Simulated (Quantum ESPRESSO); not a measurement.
TaRe: relaxation of cell and atoms (part 1 of 3)

- system: TaRe (2 atoms in the cell)
- method: Kohn-Sham DFT of a periodic cell, PBE with D3(BJ), GBRV 1.5 LDA, no spin polarisation (Quantum ESPRESSO 7.5)

The structure derives from a Materials Project entry.

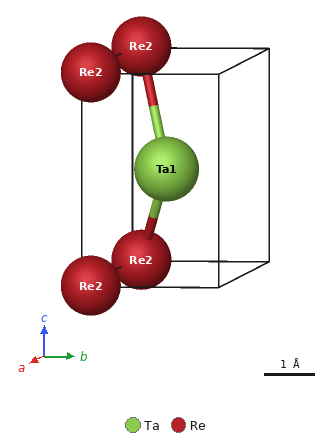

**Figure 1.** The input geometry (ball-and-stick view of the cell of the calculation, seen slightly off an axis; atoms are numbered from 1 in the order of the input). An atom can appear more than once, as a periodic image.

**Input file**
```
&CONTROL
  calculation = 'vc-relax'
  prefix = 'pwscf'
  outdir = './tmp'
  pseudo_dir = './pseudo'
  tprnfor = .true.
  tstress = .true.
  disk_io = 'low'
  nstep = 40
  forc_conv_thr = 0.0004
  etot_conv_thr = 1d-05
/
&SYSTEM
  ibrav = 0
  nat = 2
  ntyp = 2
  ecutwfc = 45
  ecutrho = 360
  nbnd = 21
  input_dft = 'pbe'
  occupations = 'smearing'
  smearing = 'mv'
  degauss = 0.00734986
  vdw_corr = 'grimme-d3'
  dftd3_version = 4
/
&ELECTRONS
  conv_thr = 4d-10
  electron_maxstep = 120
  mixing_beta = 0.5
  mixing_mode = 'local-TF'
/
&IONS
  ion_dynamics = 'bfgs'
/
&CELL
  cell_dynamics = 'bfgs'
  press = 0
  press_conv_thr = 0.3
/
ATOMIC_SPECIES
Ta   180.9479 ta_lda_v1.uspp.F.UPF
Re   186.2070 re_lda_v1.2.uspp.F.UPF
CELL_PARAMETERS angstrom
   1.5963327900   -2.2893158500    0.0000000000
   1.5963327900    2.2893158500    0.0000000000
   0.0000000000    0.0000000000    4.4440933900
ATOMIC_POSITIONS crystal
Ta     0.4476973100    0.4154043100    0.4872127800
Re     0.0523026900    0.0845956900    0.0127872200
K_POINTS automatic
6 6 3 0 0 0
```

Run as:
```bash
OMP_NUM_THREADS=1 pw.x -in pw.in > pw.out
```

**Output**
```
This program is part of the open-source Quantum ESPRESSO suite
     for quantum simulation of materials; please cite
         "P. Giannozzi et al., J. Phys.:Condens. Matter 21 395502 (2009);
         "P. Giannozzi et al., J. Phys.:Condens. Matter 29 465901 (2017);
         "P. Giannozzi et al., J. Chem. Phys. 152 154105 (2020);
          URL
     in publications or presentations arising from this work. More details at

     IMPORTANT: XC functional enforced from input :
     Exchange-correlation= PBE
                           (   1   4   3   4   0   0   0)
     Any further DFT definition will be discarded
     Please, verify this is what you really want

     G-vector sticks info
     --------------------
     sticks:   dense  smooth     PW     G-vecs:    dense   smooth      PW
     Sum         745     379    129                25267     8945    1773

     Using Slab Decomposition

     bravais-lattice index     =            0
     lattice parameter (alat)  =       5.2741  a.u.
     unit-cell volume          =     219.1992 (a.u.)^3
     number of atoms/cell      =            2
     number of atomic types    =            2
     number of electrons       =        28.00
     number of Kohn-Sham states=           21
     kinetic-energy cutoff     =      45.0000  Ry
     charge density cutoff     =     360.0000  Ry
     scf convergence threshold =      4.0E-10
     mixing beta               =       0.5000
     number of iterations used =            8  local-TF  mixing
     energy convergence thresh.=      1.0E-05
     force convergence thresh. =      4.0E-04
     press convergence thresh. =      3.0E-01
     Exchange-correlation= PBE
                           (   1   4   3   4   0   0   0)
     nstep                     =           40

     celldm(1)=   5.274078  celldm(2)=   0.000000  celldm(3)=   0.000000
     celldm(4)=   0.000000  celldm(5)=   0.000000  celldm(6)=   0.000000

     crystal axes: (cart. coord. in units of alat)
               a(1) = (   0.571973  -0.820272   0.000000 )
               a(2) = (   0.571973   0.820272   0.000000 )
               a(3) = (   0.000000   0.000000   1.592339 )

     reciprocal axes: (cart. coord. in units 2 pi/alat)
               b(1) = (  0.874167 -0.609554  0.000000 )
               b(2) = (  0.874167  0.609554 -0.000000 )
               b(3) = ( -0.000000  0.000000  0.628007 )

     PseudoPot. # 1 for Ta read from file:
     ta_lda_v1.uspp.F.UPF
     Pseudo is Ultrasoft + core correction, Zval = 13.0
     Generated by new atomic code, or converted to UPF format
     Using radial grid of  921 points,  7 beta functions with:
                l(1) =   0
                l(2) =   0
                l(3) =   1
                l(4) =   1
                l(5) =   2
                l(6) =   2
                l(7) =   3
     Q(r) pseudized with  6 coefficients,  rinner =    1.300   1.300   1.300
                                                       1.300   1.300   1.300
                                                       1.300

     PseudoPot. # 2 for Re read from file:
     re_lda_v1.2.uspp.F.UPF
     Pseudo is Ultrasoft + core correction, Zval = 15.0
     Generated by new atomic code, or converted to UPF format
     Using radial grid of  981 points,  8 beta functions with:
                l(1) =   0
                l(2) =   0
                l(3) =   1
                l(4) =   1
                l(5) =   2
                l(6) =   2
                l(7) =   3
                l(8) =   3
     Q(r) pseudized with  8 coefficients,  rinner =    1.150   1.150   1.150
                                                       1.150   1.150   1.150
                                                       1.150

     atomic species   valence    mass     pseudopotential
     Ta               13.00   180.94790     Ta( 1.00)
     Re               15.00   186.20700     Re( 1.00)

     No symmetry found

   Cartesian axes

     site n.     atom                  positions (alat units)
         1        Ta     tau(   1) = (   0.4936711  -0.0264891   0.7758078  )
         2        Re     tau(   2) = (   0.0783022   0.0264891   0.0203616  )

     --------------------------------------------
     DFT-D3 Dispersion Correction (3-body terms):
     --------------------------------------------
       Reference C6 values for interpolation:

         atom   Coordination number   C6
         Ta         0.000          2327.65
         Ta         1.946          1319.50
         Ta         2.899           917.54
         Re         0.000          1672.66
         Re         1.810          1122.87
         Re         9.805           664.29

       Values used:

         atom   Coordination number  R0_AB[au]  C6      C8
         Ta        12.064            3.872    917.54 163439.10
         Re        10.787            3.681    664.29  98738.17

         Molecular C6 ( Ry / a.u.^6 ) =      3131.77

     number of k points=    56  Marzari-Vanderbilt smearing, width (Ry)=  0.0073
                       cart. coord. in units 2pi/alat
        k(    1) = (   0.0000000   0.0000000   0.0000000), wk =   0.0185185
        k(    2) = (   0.0000000   0.0000000   0.2093357), wk =   0.0370370
        k(    3) = (   0.1456945   0.1015923   0.0000000), wk =   0.0370370
        k(    4) = (   0.1456945   0.1015923   0.2093357), wk =   0.0370370
        k(    5) = (   0.2913889   0.2031846   0.0000000), wk =   0.0370370
        k(    6) = (   0.2913889   0.2031846   0.2093357), wk =   0.0370370
        k(    7) = (  -0.4370834  -0.3047769   0.0000000), wk =   0.0185185
        k(    8) = (  -0.4370834  -0.3047769   0.2093357), wk =   0.0370370
        k(    9) = (   0.2913889   0.0000000   0.0000000), wk =   0.0370370
        k(   10) = (   0.2913889   0.0000000   0.2093357), wk =   0.0370370
        k(   11) = (   0.4370834   0.1015923   0.0000000), wk =   0.0370370
        k(   12) = (   0.4370834   0.1015923   0.2093357), wk =   0.0370370
        k(   13) = (  -0.2913889  -0.4063691   0.0000000), wk =   0.0370370
        k(   14) = (  -0.2913889  -0.4063691   0.2093357), wk =   0.0370370
        k(   15) = (  -0.1456945  -0.3047769   0.0000000), wk =   0.0370370
        k(   16) = (  -0.1456945  -0.3047769   0.2093357), wk =   0.0370370
        k(   17) = (   0.0000000  -0.2031846   0.0000000), wk =   0.0370370
        k(   18) = (   0.0000000  -0.2031846   0.2093357), wk =   0.0370370
        k(   19) = (   0.5827778   0.0000000   0.0000000), wk =   0.0370370
        k(   20) = (   0.5827778   0.0000000   0.2093357), wk =   0.0370370
        k(   21) = (  -0.1456945  -0.5079614   0.0000000), wk =   0.0370370
        k(   22) = (  -0.1456945  -0.5079614   0.2093357), wk =   0.0370370
        k(   23) = (  -0.0000000  -0.4063691   0.0000000), wk =   0.0370370
        k(   24) = (  -0.0000000  -0.4063691   0.2093357), wk =   0.0370370
        k(   25) = (  -0.8741667   0.0000000   0.0000000), wk =   0.0185185
        k(   26) = (  -0.8741667   0.0000000   0.2093357), wk =   0.0370370
        k(   27) = (  -0.1456945   0.1015923   0.0000000), wk =   0.0370370
        k(   28) = (  -0.1456945  -0.1015923   0.2093357), wk =   0.0370370
        k(   29) = (  -0.1456945   0.1015923  -0.2093357), wk =   0.0370370
        k(   30) = (   0.1456945  -0.1015923  -0.2093357), wk =   0.0370370
        k(   31) = (  -0.2913889   0.2031846   0.0000000), wk =   0.0370370
        k(   32) = (  -0.2913889  -0.2031846   0.2093357), wk =   0.0370370
        k(   33) = (  -0.2913889   0.2031846  -0.2093357), wk =   0.0370370
        k(   34) = (   0.2913889  -0.2031846  -0.2093357), wk =   0.0370370
        k(   35) = (   0.4370834  -0.3047769   0.0000000), wk =   0.0185185
        k(   36) = (   0.4370834  -0.3047769  -0.2093357), wk =   0.0370370
        k(   37) = (  -0.2913889  -0.0000000   0.2093357), wk =   0.0370370
        k(   38) = (  -0.4370834   0.1015923   0.0000000), wk =   0.0370370
        k(   39) = (  -0.4370834  -0.1015923   0.2093357), wk =   0.0370370
        k(   40) = (  -0.4370834   0.1015923  -0.2093357), wk =   0.0370370
        k(   41) = (   0.4370834  -0.1015923  -0.2093357), wk =   0.0370370
        k(   42) = (   0.2913889  -0.4063691   0.0000000), wk =   0.0370370
        k(   43) = (   0.2913889   0.4063691   0.2093357), wk =   0.0370370
        k(   44) = (   0.2913889  -0.4063691  -0.2093357), wk =   0.0370370
        k(   45) = (  -0.2913889   0.4063691  -0.2093357), wk =   0.0370370
        k(   46) = (   0.1456945  -0.3047769   0.0000000), wk =   0.0370370
        k(   47) = (   0.1456945   0.3047769   0.2093357), wk =   0.0370370
        k(   48) = (   0.1456945  -0.3047769  -0.2093357), wk =   0.0370370
        k(   49) = (  -0.1456945   0.3047769  -0.2093357), wk =   0.0370370
        k(   50) = (   0.0000000   0.2031846   0.2093357), wk =   0.0370370
        k(   51) = (  -0.5827778  -0.0000000   0.2093357), wk =   0.0370370
        k(   52) = (   0.1456945  -0.5079614   0.0000000), wk =   0.0370370
        k(   53) = (   0.1456945   0.5079614   0.2093357), wk =   0.0370370
        k(   54) = (   0.1456945  -0.5079614  -0.2093357), wk =   0.0370370
        k(   55) = (  -0.1456945   0.5079614  -0.2093357), wk =   0.0370370
        k(   56) = (   0.0000000   0.4063691   0.2093357), wk =   0.0370370

     Dense  grid:    25267 G-vectors     FFT dimensions: (  32,  32,  54)

     Smooth grid:     8945 G-vectors     FFT dimensions: (  24,  24,  36)

     Initial potential from superposition of free atoms

     starting charge      27.4991, renormalised to      28.0000

     negative rho (up, down):  2.260E-01 0.000E+00
     Starting wfcs are   26 randomized atomic wfcs

     Self-consistent Calculation

     iteration #  1     ecut=    45.00 Ry     beta= 0.50
     Davidson diagonalization with overlap
     ethr =  1.00E-02,  avg # of iterations =  2.4

     Threshold (ethr) on eigenvalues was too large:
     Diagonalizing with lowered threshold

     Davidson diagonalization with overlap
     ethr =  5.03E-04,  avg # of iterations =  1.3

     negative rho (up, down):  2.266E-01 0.000E+00

     total energy              =    -333.57423548 Ry
     estimated scf accuracy    <       0.14697305 Ry

     iteration #  2     ecut=    45.00 Ry     beta= 0.50
     Davidson diagonalization with overlap
     ethr =  5.25E-04,  avg # of iterations =  1.0

     negative rho (up, down):  2.312E-01 0.000E+00

     total energy              =    -333.54625772 Ry
     estimated scf accuracy    <       0.05600361 Ry

     iteration #  3     ecut=    45.00 Ry     beta= 0.50
     Davidson diagonalization with overlap
     ethr =  2.00E-04,  avg # of iterations =  2.0

     negative rho (up, down):  2.332E-01 0.000E+00

     total energy              =    -333.55608864 Ry
     estimated scf accuracy    <       0.00024988 Ry

     iteration #  4     ecut=    45.00 Ry     beta= 0.50
     Davidson diagonalization with overlap
     ethr =  8.92E-07,  avg # of iterations =  6.1

     negative rho (up, down):  2.349E-01 0.000E+00

     total energy              =    -333.55617111 Ry
     estimated scf accuracy    <       0.00004839 Ry

     iteration #  5     ecut=    45.00 Ry     beta= 0.50
     Davidson diagonalization with overlap
     ethr =  1.73E-07,  avg # of iterations =  2.0

     negative rho (up, down):  2.350E-01 0.000E+00

     total energy              =    -333.55617664 Ry
     estimated scf accuracy    <       0.00000167 Ry

     iteration #  6     ecut=    45.00 Ry     beta= 0.50
     Davidson diagonalization with overlap
     ethr =  5.97E-09,  avg # of iterations =  2.0

     negative rho (up, down):  2.349E-01 0.000E+00

     total energy              =    -333.55617696 Ry
     estimated scf accuracy    <       0.00000013 Ry

     iteration #  7     ecut=    45.00 Ry     beta= 0.50
     Davidson diagonalization with overlap
     ethr =  4.80E-10,  avg # of iterations =  2.1

     negative rho (up, down):  2.349E-01 0.000E+00

     total energy              =    -333.55617697 Ry
     estimated scf accuracy    <          4.0E-09 Ry

     iteration #  8     ecut=    45.00 Ry     beta= 0.50
     Davidson diagonalization with overlap
     ethr =  1.42E-11,  avg # of iterations =  3.7

     negative rho (up, down):  2.349E-01 0.000E+00

     End of self-consistent calculation

          k = 0.0000 0.0000 0.0000 (  1119 PWs)   bands (ev):

   -58.7367 -45.9864 -20.4616 -20.2611 -20.0870 -12.4190 -11.9690 -11.7346
    12.4908  16.1158  18.4606  20.0880  20.9802  21.0347  22.6137  22.8944
    23.1968  25.0920  25.8976  26.9335  33.1715

          k = 0.0000 0.0000 0.2093 (  1134 PWs)   bands (ev):

   -58.7365 -45.9879 -20.4171 -20.2654 -20.0869 -12.5144 -11.9604 -11.7346
    13.6931  15.7499  18.5166  19.4911  20.3437  20.6206  21.9505  22.9835
    23.2925  24.9772  26.1641  26.6470  34.1899

          k = 0.1457 0.1016 0.0000 (  1120 PWs)   bands (ev):

   -58.7276 -45.9667 -20.4394 -20.3589 -20.1446 -12.4001 -12.1727 -11.8311
    13.4056  16.8768  18.5869  19.7877  20.4795  21.3152  21.6309  22.7545
    23.3520  25.0983  25.8503  28.6265  32.2994

          k = 0.1457 0.1016 0.2093 (  1125 PWs)   bands (ev):

   -58.7274 -45.9681 -20.4043 -20.3623 -20.1454 -12.4784 -12.1579 -11.8284
    14.4619  16.5026  18.5363  19.3293  19.6531  20.6451  22.0327  22.7882
    23.8777  24.9342  26.1166  27.4608  34.8600

          k = 0.2914 0.2032 0.0000 (  1119 PWs)   bands (ev):

   -58.7095 -45.9272 -20.6304 -20.3878 -20.1821 -12.6844 -12.3620 -11.8876
    15.4195  17.6307  18.1426  19.3162  19.8573  21.2249  22.5051  23.0118
    24.0916  25.3135  26.3734  30.4719  31.9493

          k = 0.2914 0.2032 0.2093 (  1112 PWs)   bands (ev):

   -58.7094 -45.9283 -20.6393 -20.3646 -20.1856 -12.6651 -12.3971 -11.8781
    15.6393  16.8569  18.2698  18.8838  19.8539  21.5289  22.6689  23.4015
    24.7208  26.1034  26.2444  28.8068  32.4445

          k =-0.4371-0.3048 0.0000 (  1118 PWs)   bands (ev):

   -58.7005 -45.9074 -20.7689 -20.3641 -20.1918 -12.9366 -12.3429 -11.9054
    16.3630  17.3518  17.9534  19.5831  20.1627  20.9637  22.3886  23.2924
    24.9961  26.4564  27.6096  29.1159  31.5629

          k =-0.4371-0.3048 0.2093 (  1112 PWs)   bands (ev):

   -58.7003 -45.9083 -20.7791 -20.3496 -20.1963 -12.9113 -12.3582 -11.8929
    15.7427  16.5632  18.1200  18.7005  20.8075  22.9384  23.2743  23.4711
    25.4774  26.4570  27.3558  29.0619  31.0683

          k = 0.2914 0.0000 0.0000 (  1119 PWs)   bands (ev):

   -58.7173 -45.9440 -20.4466 -20.3960 -20.2565 -12.3899 -12.3290 -12.0424
    14.8151  18.1226  18.2735  19.6779  20.6078  21.0949  21.5402  21.8374
    23.3823  25.7848  26.3889  30.4075  31.1554

          k = 0.2914 0.0000 0.2093 (  1123 PWs)   bands (ev):

   -58.7172 -45.9451 -20.4568 -20.3752 -20.2561 -12.4341 -12.2915 -12.0433
    15.5339  17.6778  18.2048  18.6982  19.4833  19.8988  22.9548  23.1559
    24.6316  25.5768  26.3136  29.0702  33.5561

          k = 0.4371 0.1016 0.0000 (  1109 PWs)   bands (ev):

   -58.7004 -45.9074 -20.6379 -20.3657 -20.3283 -12.6990 -12.3456 -12.1692
    16.6845  17.9445  18.3861  19.3151  20.1048  20.9529  21.9295  23.3667
    24.2826  25.5804  27.0487  29.3291  32.2921

          k = 0.4371 0.1016 0.2093 (  1110 PWs)   bands (ev):

   -58.7003 -45.9082 -20.6487 -20.3551 -20.3291 -12.6755 -12.3599 -12.1554
    16.4661  17.3363  18.0697  19.0194  19.8228  21.0482  23.2342  23.8501
    24.9179  26.3592  27.2112  29.8459  30.9832

          k =-0.2914-0.4064 0.0000 (  1112 PWs)   bands (ev):

   -58.6938 -45.8935 -20.7390 -20.3571 -20.3130 -12.8769 -12.3163 -12.1266
    17.1942  17.3361  18.1432  18.8806  19.8552  20.2332  22.8068  23.4076
    25.5576  26.0037  28.0671  30.1322  32.0391

          k =-0.2914-0.4064 0.2093 (  1118 PWs)   bands (ev):

   -58.6937 -45.8944 -20.7463 -20.3460 -20.3118 -12.8607 -12.3407 -12.1122
    16.4595  17.0454  18.2218  19.2779  19.5483  21.1391  22.5103  24.2026
    25.6162  27.0957  27.9316  29.3211  31.0966

          k =-0.1457-0.3048 0.0000 (  1120 PWs)   bands (ev):

   -58.7042 -45.9164 -20.5802 -20.3861 -20.2937 -12.5890 -12.3312 -12.0744
    15.3407  17.8415  18.0403  18.7423  20.1263  20.3030  22.7843  23.3712
    23.7867  25.6043  26.2896  30.6318  31.8006

          k =-0.1457-0.3048 0.2093 (  1123 PWs)   bands (ev):

   -58.7040 -45.9176 -20.5848 -20.3574 -20.2950 -12.5818 -12.3885 -12.0656
    16.1190  17.1295  18.1334  19.0736  19.6557  21.1068  21.7978  22.9286
    24.9409  25.5746  26.2236  27.5028  33.8495

          k = 0.0000-0.2032 0.0000 (  1129 PWs)   bands (ev):

   -58.7211 -45.9529 -20.4285 -20.3307 -20.2668 -12.3751 -12.0973 -12.0654
    13.6794  17.0224  19.1683  19.5722  20.0549  20.7090  21.7843  22.6887
    23.4273  24.4422  26.6504  28.1437  32.8882

          k = 0.0000-0.2032 0.2093 (  1125 PWs)   bands (ev):
```

Time and hardware: the PBE+D3(BJ) cell relaxation behind this (2 atoms in its input) took 3.2 min (wall time) on one thread of Intel Xeon 6975P-C (Granite Rapids). The host was shared with other jobs, which can slow a run.
